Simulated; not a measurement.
**Run report: Ga15FeO24, geometry relaxation (part 3 of 3)**

Continued. System: Ga15FeO24 (defect cell, 40 atoms in the cell). Method: DFT LDA, scalar-relativistic, plane waves, PAW, spin-polarised; cutoff 420 eV, 2×2×2 k-mesh, Gaussian smearing of 0.01 eV, collinear spins. The structure derives from a Materials Project entry. It belongs to a series of runs on one base structure; here: Fe on a Ga site (i), charge +0, atoms relaxed at the host's cell, started again with a moment of 1 μB.

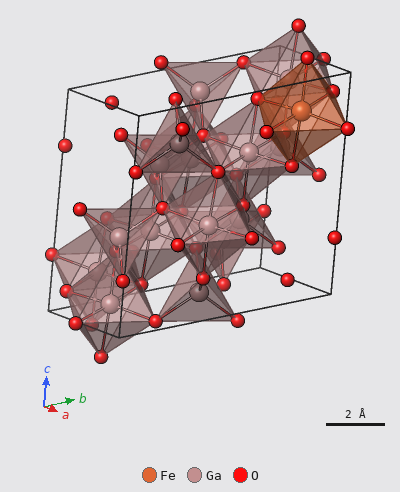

**Figure 1.** The geometry at step 2 of the log (polyhedral view of the cell of the calculation, seen slightly off an axis; polyhedra are completed across the faces of the cell).

Output, continued:
```
--- Relaxed structure (2 steps of the walk, 2 accepted, 0 SCFs on fresh bases) ---
  F+E_penalty+E_count = -73366.11317800 eV   max|allowed force component| = 3.737e-3 eV/Å
  atoms:
    - { symbol: Fe, position: [0.855207839, 0.8298040838, 0.8418275066] }
    - { symbol: Ga, position: [0.09851687140000004, 0.5844857574999998, 0.5855229354999999] }
    - { symbol: Ga, position: [0.5969686015, 0.08500720149999999, 0.08709462399999995] }
    - { symbol: Ga, position: [0.3488252890999999, 0.3336507556000001, 0.337750806] }
    - { symbol: Ga, position: [0.9005832547999999, 0.4165447797, 0.4130892743999998] }
    - { symbol: Ga, position: [0.1508452313, 0.1676070383, 0.16304525839999995] }
    - { symbol: Ga, position: [0.6522225660999998, 0.6674857926, 0.6630842726999999] }
    - { symbol: Ga, position: [0.4024883253999998, 0.9168163506, 0.9129919813999999] }
    - { symbol: Ga, position: [0.036306736499999964, 0.7846039139999998, 0.1724788151999999] }
    - { symbol: Ga, position: [0.28810305199999997, 0.5335678446000001, 0.9209151127999999] }
    - { symbol: Ga, position: [0.7842400937, 0.03363361810000004, 0.4212114977] }
    - { symbol: Ga, position: [0.5341644629000001, 0.28390806099999993, 0.6713348624] }
    - { symbol: Ga, position: [0.7142567759, 0.4654627324999999, 0.07984953229999997] }
    - { symbol: Ga, position: [0.9665074573999999, 0.21753647320000014, 0.8293574159999998] }
    - { symbol: Ga, position: [0.46550308329999995, 0.7159184412999998, 0.3302427482] }
    - { symbol: Ga, position: [0.2172777811, 0.9675865651, 0.5785416493999999] }
    - { symbol: O, position: [1.00203787, 0.008641854199999965, 0.744137417] }
    - { symbol: O, position: [0.24982711549999997, 0.7580302202, 0.4954251611999999] }
    - { symbol: O, position: [0.7506441832000001, 0.256211077, 0.9947579815] }
    - { symbol: O, position: [0.49876396070000006, 0.5080411525999999, 0.24478446059999998] }
    - { symbol: O, position: [0.7505766846000002, 0.24178401679999995, 0.5067102452999999] }
    - { symbol: O, position: [0.0007222265999999866, 0.9936674471000001, 0.2564280094999999] }
    - { symbol: O, position: [0.5014796600999999, 0.49333105599999993, 0.754739858] }
    - { symbol: O, position: [0.24881921119999997, 0.7443742973999999, 0.004674003699999971] }
    - { symbol: O, position: [0.08966395299999999, 0.5643467115, 0.34874037199999997] }
    - { symbol: O, position: [0.3389897399, 0.3154777615, 0.0995684376] }
    - { symbol: O, position: [0.8404692034999999, 0.8125962719, 0.5961634805999999] }
    - { symbol: O, position: [0.5853460389000001, 0.06749445619999994, 0.8511951967] }
    - { symbol: O, position: [0.6575808189, 0.6839200740000001, 0.9019924674999998] }
    - { symbol: O, position: [0.9113874534, 0.4357636053999998, 0.6512962912] }
    - { symbol: O, position: [0.41088870259999993, 0.9352353792000001, 0.15226404989999998] }
    - { symbol: O, position: [0.16056890209999997, 0.18635769219999995, 0.40070898499999996] }
    - { symbol: O, position: [0.43006300210000004, 0.9040755481999998, 0.6797441895999998] }
    - { symbol: O, position: [0.6788829359, 0.6517839638000001, 0.4306691278] }
    - { symbol: O, position: [0.17877514269999994, 0.15233057429999997, 0.9315512910999999] }
    - { symbol: O, position: [0.9279625157, 0.40345204559999986, 0.18021457469999996] }
    - { symbol: O, position: [0.3210888406999999, 0.3480572092, 0.5696145196] }
    - { symbol: O, position: [0.5708371575, 0.09841871470000002, 0.3197846060999999] }
    - { symbol: O, position: [0.0747655934, 0.5939971346999999, 0.8198396528999999] }
    - { symbol: O, position: [0.8209106655, 0.8477984408999999, 0.07349684999999984] }
--- Löwdin populations: 40 sites ---
  site symbol       q [e]    m [muB]
     0     Fe     14.4524     3.9047
     1     Ga     12.0399     0.0047
     2     Ga     12.0400     0.0047
     3     Ga     12.0228     0.0008
     4     Ga     12.0223    -0.0001
     5     Ga     12.0223     0.0004
     6     Ga     12.0374     0.0026
     7     Ga     12.0378     0.0020
     8     Ga     12.0064     0.0056
     9     Ga     12.0067     0.0055
    10     Ga     12.0037     0.0025
    11     Ga     12.0037     0.0026
    12     Ga     12.0136     0.0022
    13     Ga     12.0061     0.0057
    14     Ga     11.9975     0.0005
    15     Ga     12.0052     0.0056
    16      O      6.6730     0.1812
    17      O      6.6192     0.0044
    18      O      6.6199     0.0069
    19      O      6.6197     0.0030
    20      O      6.6203     0.0015
    21      O      6.6190     0.0080
    22      O      6.6191     0.0096
    23      O      6.6208     0.0022
    24      O      6.6010     0.0039
    25      O      6.6010     0.0043
    26      O      6.6582     0.0937
    27      O      6.6583     0.0932
    28      O      6.6585     0.1182
    29      O      6.6007     0.0095
    30      O      6.6010     0.0059
    31      O      6.5996     0.0045
    32      O      6.6255     0.0090
    33      O      6.6254     0.0047
    34      O      6.6253     0.0101
    35      O      6.6279     0.0003
    36      O      6.6271     0.0049
    37      O      6.6270     0.0044
    38      O      6.6696     0.2213
    39      O      6.6692     0.2220
  spilling = 0.003369 (of n_electrons = 355.000000)
```

File populations.tsv:
```
# site	symbol	l	j	q_up	q_dn
# orbitals = lowdin
# n_electrons = 355.000000
# spilling = 0.003369
0	Fe	0_3S	-	0.988555	0.989314
0	Fe	0_4S	-	0.219149	0.204131
0	Fe	1_3P	-	2.996941	2.996373
0	Fe	2_3D	-	4.973882	1.084041
1	Ga	0_4S	-	0.368698	0.366727
1	Ga	1_4P	-	0.658035	0.655878
1	Ga	2_3D	-	4.995523	4.994998
2	Ga	0_4S	-	0.368698	0.366735
2	Ga	1_4P	-	0.658116	0.655916
2	Ga	2_3D	-	4.995522	4.994993
3	Ga	0_4S	-	0.365421	0.365277
3	Ga	1_4P	-	0.651093	0.650545
3	Ga	2_3D	-	4.995297	4.995183
4	Ga	0_4S	-	0.365918	0.366010
4	Ga	1_4P	-	0.649833	0.649898
4	Ga	2_3D	-	4.995315	4.995280
5	Ga	0_4S	-	0.365696	0.365648
5	Ga	1_4P	-	0.650315	0.650053
5	Ga	2_3D	-	4.995336	4.995206
6	Ga	0_4S	-	0.367774	0.367265
6	Ga	1_4P	-	0.656781	0.654981
6	Ga	2_3D	-	4.995426	4.995135
7	Ga	0_4S	-	0.368055	0.367641
7	Ga	1_4P	-	0.656430	0.655055
7	Ga	2_3D	-	4.995412	4.995209
8	Ga	0_4S	-	0.374407	0.372972
8	Ga	1_4P	-	0.641782	0.638608
8	Ga	2_3D	-	4.989812	4.988862
9	Ga	0_4S	-	0.374468	0.373088
9	Ga	1_4P	-	0.641821	0.638593
9	Ga	2_3D	-	4.989829	4.988895
10	Ga	0_4S	-	0.373891	0.373389
10	Ga	1_4P	-	0.639523	0.637865
10	Ga	2_3D	-	4.989685	4.989346
11	Ga	0_4S	-	0.373992	0.373439
11	Ga	1_4P	-	0.639464	0.637728
11	Ga	2_3D	-	4.989706	4.989361
12	Ga	0_4S	-	0.375167	0.374597
12	Ga	1_4P	-	0.642979	0.641834
12	Ga	2_3D	-	4.989741	4.989278
13	Ga	0_4S	-	0.374960	0.373599
13	Ga	1_4P	-	0.641163	0.637634
13	Ga	2_3D	-	4.989808	4.988978
14	Ga	0_4S	-	0.373248	0.373178
14	Ga	1_4P	-	0.636155	0.635844
14	Ga	2_3D	-	4.989578	4.989508
15	Ga	0_4S	-	0.374995	0.373593
15	Ga	1_4P	-	0.640548	0.637220
15	Ga	2_3D	-	4.989835	4.989011
16	O	0_2S	-	0.840231	0.817448
16	O	1_2P	-	2.586874	2.428437
17	O	0_2S	-	0.806029	0.805647
17	O	1_2P	-	2.505809	2.501763
18	O	0_2S	-	0.806338	0.805726
18	O	1_2P	-	2.507075	2.500773
19	O	0_2S	-	0.805561	0.805317
19	O	1_2P	-	2.505806	2.503024
20	O	0_2S	-	0.806255	0.806240
20	O	1_2P	-	2.504645	2.503208
21	O	0_2S	-	0.805850	0.805086
21	O	1_2P	-	2.507647	2.500423
22	O	0_2S	-	0.806470	0.805433
22	O	1_2P	-	2.507894	2.499307
23	O	0_2S	-	0.806654	0.806549
23	O	1_2P	-	2.504830	2.502736
24	O	0_2S	-	0.822508	0.822144
24	O	1_2P	-	2.479922	2.476401
25	O	0_2S	-	0.822495	0.822059
25	O	1_2P	-	2.480115	2.476281
26	O	0_2S	-	0.838613	0.827857
26	O	1_2P	-	2.537338	2.454419
27	O	0_2S	-	0.838725	0.828048
27	O	1_2P	-	2.536993	2.454494
28	O	0_2S	-	0.841476	0.829789
28	O	1_2P	-	2.546884	2.440384
29	O	0_2S	-	0.823356	0.822533
29	O	1_2P	-	2.481734	2.473032
30	O	0_2S	-	0.823423	0.823035
30	O	1_2P	-	2.480003	2.474497
31	O	0_2S	-	0.822720	0.822233
31	O	1_2P	-	2.479347	2.475347
32	O	0_2S	-	0.817950	0.817424
32	O	1_2P	-	2.499315	2.490847
33	O	0_2S	-	0.817086	0.816518
33	O	1_2P	-	2.497939	2.493844
34	O	0_2S	-	0.817428	0.816444
34	O	1_2P	-	2.500268	2.491145
35	O	0_2S	-	0.817529	0.817588
35	O	1_2P	-	2.496592	2.496194
36	O	0_2S	-	0.817649	0.817027
36	O	1_2P	-	2.498331	2.494065
37	O	0_2S	-	0.817637	0.817083
37	O	1_2P	-	2.498081	2.494193
38	O	0_2S	-	0.849647	0.830768
38	O	1_2P	-	2.595782	2.393407
39	O	0_2S	-	0.849403	0.830485
39	O	1_2P	-	2.596183	2.393092
```

Trajectory as extended XYZ (Å, eV, eV/Å), 2 frames, from step=1 to step=2:
```
40
Lattice="4.7005 -1.5079 5.5870 6.0675 4.5237 0.0008 -1.3670 6.0316 5.5862" Properties=species:S:1:pos:R:3:forces:R:3 step=1 energy=-73366.11318
Fe    7.9040    7.5417    9.4813    0.0002   0.0017  -0.0019
Ga    3.2091    6.0271    3.8217    0.0003   0.0012  -0.0036
Ga    3.2028    0.0097    3.8219    0.0029  -0.0018  -0.0017
Ga    3.2024    3.0205    3.8359    0.0022  -0.0007  -0.0026
Ga    6.1959    3.0179    7.3395   -0.0004   0.0002   0.0000
Ga    1.5031    1.5142    1.7537    0.0000   0.0009   0.0029
Ga    6.2094    6.0354    7.3486    0.0006  -0.0002   0.0019
Ga    6.2067    9.0472    7.3496    0.0017  -0.0001   0.0016
Ga    4.6955    4.5349    1.1670   -0.0008   0.0003  -0.0020
Ga    3.3328    7.5338    6.7545    0.0005  -0.0005  -0.0003
Ga    3.3146    1.5102    6.7346   -0.0019   0.0016  -0.0009
Ga    3.3158    4.5280    6.7348   -0.0013  -0.0009   0.0009
Ga    6.0725    1.5102    4.4370    0.0011   0.0011   0.0006
Ga    4.7293    4.5290   10.0330   -0.0026   0.0017  -0.0004
Ga    6.0805    4.5285    4.4461   -0.0006  -0.0015  -0.0002
Ga    6.1013    7.5389    4.4466    0.0008  -0.0014  -0.0019
O     3.7453    3.0164    9.7553   -0.0003  -0.0003   0.0027
O     5.0965    6.0405    4.1639    0.0003   0.0001   0.0009
O     3.7232    6.0271    9.7510    0.0002  -0.0007  -0.0002
O     5.0924    3.0226    4.1544   -0.0026   0.0002   0.0014
O     4.3025    3.0182    7.0243    0.0016   0.0010   0.0020
O     5.6820    6.0406    1.4373    0.0011  -0.0002   0.0005
O     4.3188    6.0277    7.0183    0.0004  -0.0003   0.0006
O     5.6797    3.0203    1.4169   -0.0012  -0.0006   0.0005
O     3.3689    4.5212    2.4495    0.0002   0.0004   0.0006
O     3.3715    1.5165    2.4504    0.0007   0.0009   0.0006
O     8.0662    6.0044    8.0267    0.0009   0.0013   0.0002
O     1.9974    4.5567    8.0253   -0.0001  -0.0022   0.0003
O     6.0077    7.5427    8.7132   -0.0006   0.0004  -0.0001
O     6.0377    4.5253    8.7306   -0.0001  -0.0007  -0.0001
O     7.3978    4.5295    3.1470   -0.0001   0.0008   0.0010
O     1.3377    3.0178    3.1357   -0.0004  -0.0010   0.0013
O     6.5778    7.5412    6.2007   -0.0005  -0.0018  -0.0009
O     6.5571    4.5224    6.1993    0.0018  -0.0003   0.0003
O     0.4912    6.0382    6.2028    0.0016   0.0011  -0.0013
O     6.5635    1.5128    6.1916   -0.0005   0.0009  -0.0002
O     2.8425    4.5260    4.9762   -0.0020   0.0001   0.0003
O     2.8433    1.5133    4.9757   -0.0030   0.0001   0.0016
O     2.8348    7.5192    4.9980    0.0002   0.0007  -0.0018
O     8.9023    3.0406    4.9977   -0.0004  -0.0014  -0.0023
40
Lattice="4.7005 -1.5079 5.5870 6.0675 4.5237 0.0008 -1.3670 6.0316 5.5862" Properties=species:S:1:pos:R:3:forces:R:3 step=2 energy=-73366.11318
Fe    7.9040    7.5417    9.4813    0.0002   0.0017  -0.0018
Ga    3.2091    6.0271    3.8217    0.0003   0.0011  -0.0037
Ga    3.2028    0.0097    3.8219    0.0029  -0.0017  -0.0019
Ga    3.2024    3.0205    3.8359    0.0022  -0.0007  -0.0026
Ga    6.1959    3.0179    7.3395   -0.0004   0.0001   0.0000
Ga    1.5031    1.5142    1.7537    0.0000   0.0009   0.0029
Ga    6.2094    6.0354    7.3486    0.0007  -0.0001   0.0019
Ga    6.2067    9.0472    7.3496    0.0017  -0.0002   0.0016
Ga    4.6955    4.5349    1.1670   -0.0006   0.0002  -0.0016
Ga    3.3328    7.5338    6.7545    0.0006  -0.0004   0.0000
Ga    3.3146    1.5102    6.7346   -0.0018   0.0017  -0.0009
Ga    3.3158    4.5280    6.7348   -0.0012  -0.0011   0.0010
Ga    6.0725    1.5102    4.4370    0.0011   0.0012   0.0007
Ga    4.7293    4.5290   10.0330   -0.0026   0.0019  -0.0004
Ga    6.0805    4.5285    4.4461   -0.0006  -0.0015  -0.0002
Ga    6.1013    7.5389    4.4466    0.0009  -0.0016  -0.0019
O     3.7453    3.0164    9.7553   -0.0007  -0.0004   0.0026
O     5.0965    6.0405    4.1639    0.0003   0.0001   0.0009
O     3.7232    6.0271    9.7510    0.0001  -0.0007  -0.0002
O     5.0924    3.0226    4.1544   -0.0026   0.0002   0.0014
O     4.3025    3.0182    7.0243    0.0016   0.0010   0.0019
O     5.6820    6.0406    1.4373    0.0010  -0.0002   0.0005
O     4.3188    6.0277    7.0183    0.0003  -0.0002   0.0006
O     5.6797    3.0203    1.4169   -0.0012  -0.0006   0.0006
O     3.3689    4.5212    2.4495    0.0002   0.0005   0.0006
O     3.3715    1.5165    2.4504    0.0007   0.0008   0.0006
O     8.0662    6.0044    8.0267    0.0009   0.0013   0.0002
O     1.9974    4.5567    8.0253   -0.0001  -0.0023   0.0003
O     6.0077    7.5427    8.7132   -0.0006   0.0004  -0.0002
O     6.0377    4.5253    8.7306   -0.0001  -0.0007  -0.0001
O     7.3978    4.5295    3.1470   -0.0001   0.0008   0.0010
O     1.3377    3.0178    3.1357   -0.0004  -0.0010   0.0013
O     6.5778    7.5412    6.2007   -0.0005  -0.0018  -0.0010
O     6.5571    4.5224    6.1993    0.0019  -0.0003   0.0003
O     0.4912    6.0382    6.2028    0.0017   0.0010  -0.0013
O     6.5635    1.5128    6.1916   -0.0005   0.0009  -0.0002
O     2.8425    4.5260    4.9762   -0.0020   0.0001   0.0003
O     2.8433    1.5133    4.9757   -0.0030   0.0001   0.0016
O     2.8348    7.5192    4.9980    0.0001   0.0011  -0.0021
O     8.9023    3.0406    4.9977   -0.0005  -0.0018  -0.0026
```

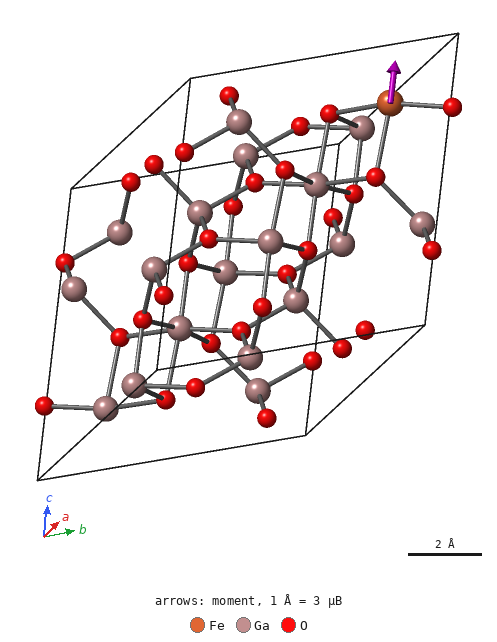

**Figure 2.** Magnetic moments of the sites as pink arrows (ball-and-stick view of the cell of the calculation, seen at an oblique angle); small moments hardly show. The run is collinear, so the axis drawn is arbitrary. Site moments: Fe1 (3.68 μB); O39, O40 (0.15 μB); O17 (0.12 μB); O29 (0.08 μB); O27, O28 (0.07 μB). They are counted near the atoms and needn't add up to the moment of the cell. Atoms are counted from 1 in the order of the input.

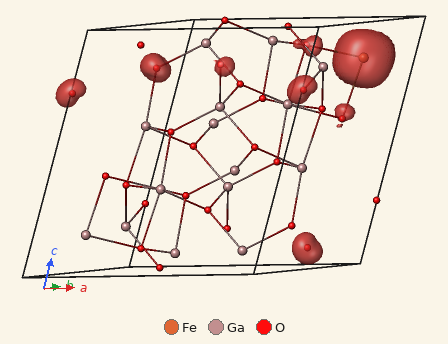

**Figure 3.** Isosurfaces of the spin density (up minus down) at +0.1 (red) and −0.1 e/Å³ (blue), seen at an oblique angle. Sticks mark near contacts. The outline is the calculation cell. The largest spin moments sit on Fe: +3.7 μB in one cell of 40 atoms: a single local moment. The cell of the calculation (40 atoms) carries 5.0 μB net. Only one sign reaches the isovalue. The plotted fields are those of the smooth pseudo-waves, so they aren't physical inside the PAW spheres.

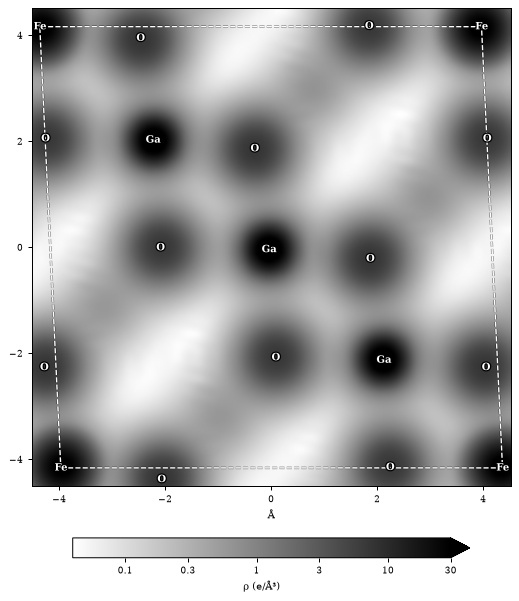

**Figure 4.** Valence pseudo-density on the (110) plane of the calculation cell. The plane passes through Fe, Ga and O nuclei. Fe–O (1.92 Å): ρ at the midpoint is about 0.73 e/Å³. Ga–O (1.93 Å): the density is about 0.7 e/Å³ at the midpoint. Ga–O (2.03 Å): the density is about 0.55 e/Å³ at the midpoint. Fe–O (2.12 Å): ρ is about 0.46 e/Å³ halfway. Away from the nuclei the density in this plane falls to 0.04 e/Å³ at its lowest.

Time and hardware: the LDA relaxation behind this (40 atoms in its input) took 6.5 min on 4 threads of AMD EPYC (Zen 3), with a peak memory of 2.3 GiB. Command: `dft run input.yaml --threads 4 --pin off --max-ram 8192MiB --backend cpu --events-out ev --progress --plain --runs-dir out`. The machine was shared, so the time is rough. The program was a development build.
